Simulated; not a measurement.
The input:

```
crystal:
  lattice:
    - [2.8578843401, 1.6500002931, 4.1867616256]
    - [-2.8578843401, 1.6500002931, 4.1867616256]
    - [0.0, -3.3000005861, 4.1867616256]
  atoms:
    - { symbol: Sn, position: [0.1722487096, 0.1722487096, 0.1722487096] }
    - { symbol: Sn, position: [0.8277512904, 0.8277512904, 0.8277512904] }
    - { symbol: Br, position: [0.5, 0.5, 0.5] }
    - { symbol: F, position: [0.0, 0.0, 0.0] }
basis:
  ecutwfc: 420
kpoints:
  mp_grid: { grid: [12, 12, 12] }
  band_path:
    path:
      - [[0.0, 0.0, 0.0], [0.5, 0.5, 0.5], [0.72979044, 0.27020956, 0.5]]
      - [[0.5, -0.27020956, 0.27020956], [0.5, 0.0, 0.0], [0.0, 0.0, 0.0], [0.38510478, -0.38510478, 0.0]]
      - [[0.61489522, 0.0, 0.38510478], [0.5, 0.0, 0.5], [0.0, 0.0, 0.0]]
    npoints: 14
hamiltonian:
  xc: pbe
scf:
  occupations: { method: gaussian, width: 0.1 }
  n_extra_bands: 10
output:
  forces: true
  stress: true
  eigenvalues: true
  populations: true
  dos: { projected: true, de: 0.02, nscf_kmesh: { grid: [15, 15, 15] } }
  bader: true
  write_density: true
  write_potential: true
  elf: true
  volumetric_format: npy
```

Command:
```bash
dft run input.yaml --threads 1 --pin off --max-ram 2560MiB --backend cpu --events-out ev --progress --plain --runs-dir out
```

What will the band structure and density of states look like? The path is Γ–T–H2|H0–L–Γ–S0|S2–F–Γ.

A metal: 2 bands cross the Fermi level along this path. Bands cross the Fermi level on T–H2, H0–L, L–Γ, Γ–S0 and F–Γ, and not on Γ–T and S2–F. At Γ the nearest levels lie 1.31 eV below and 2.51 eV above the Fermi level. The density of states at the Fermi level isn't well fixed here: it changes fast, and within 0.3 eV it runs from 0.92 to 2.7 per eV and cell.

The structure is an invented one, so it need not be a known or stable phase.

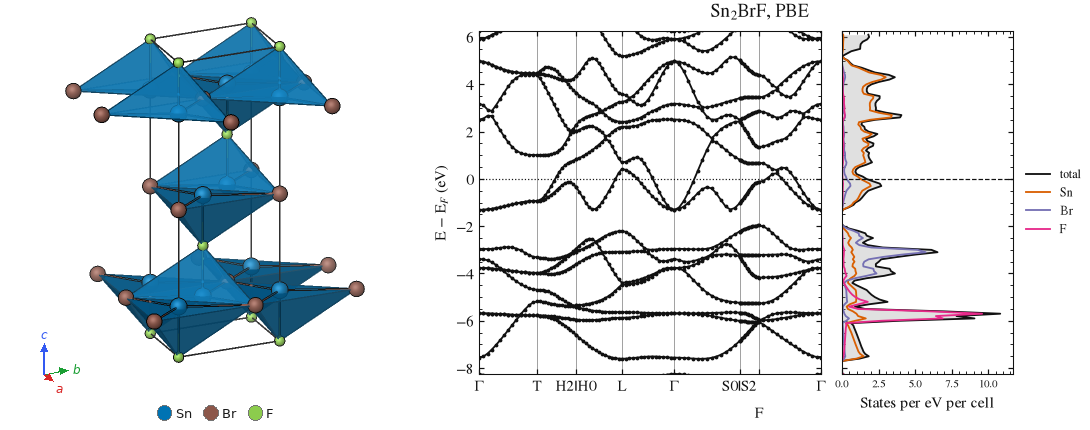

Band structure and density of states, beside the structure. Energies are counted from the Fermi level. The partial curves are projected on Löwdin-orthogonalised atomic shells.

Timing: the PBE single point behind this (4 atoms in its input) needed 2.6 min of wall time on one thread of Intel Xeon Platinum 8259CL (Skylake/Cascade Lake), with a peak memory of 1.1 GiB. The host was shared, and the program was a development build.
